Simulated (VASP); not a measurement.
# MgAl₂C₂: phonon dispersion

MgAl₂C₂ in the trigonal space group P3̄m1; a = 3.376 Å and c = 5.769 Å. The plot shows phonons computed with PBEsol in VASP by finite displacements in a supercell (a plane-wave cutoff of 480 eV and 5 × 5 × 5 k-points in the supercell). The density of states is smoothed a little.

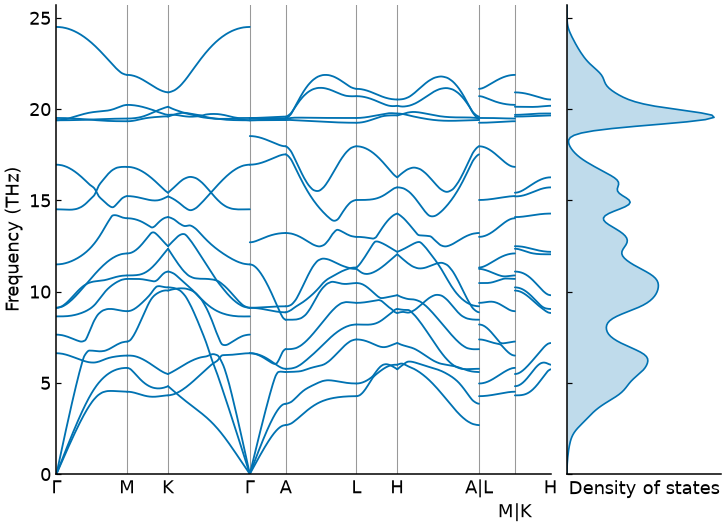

With five atoms in the primitive cell there are 15 branches, three of them acoustic. The top of the dispersion is 24.50 THz, reached at Γ. At 300 K the thermal energy kT corresponds to 6.25 THz; the harmonic heat capacity then reaches 71 % of the classical 3R per mole of atoms.

The run (VASP, finite displacements, PBEsol, MgAl2C2, 20 atoms, k-mesh 5×5×5, cutoff 480 eV) took 39 min on 4 MPI ranks of AMD EPYC 7R43 (Zen 3), shared host.
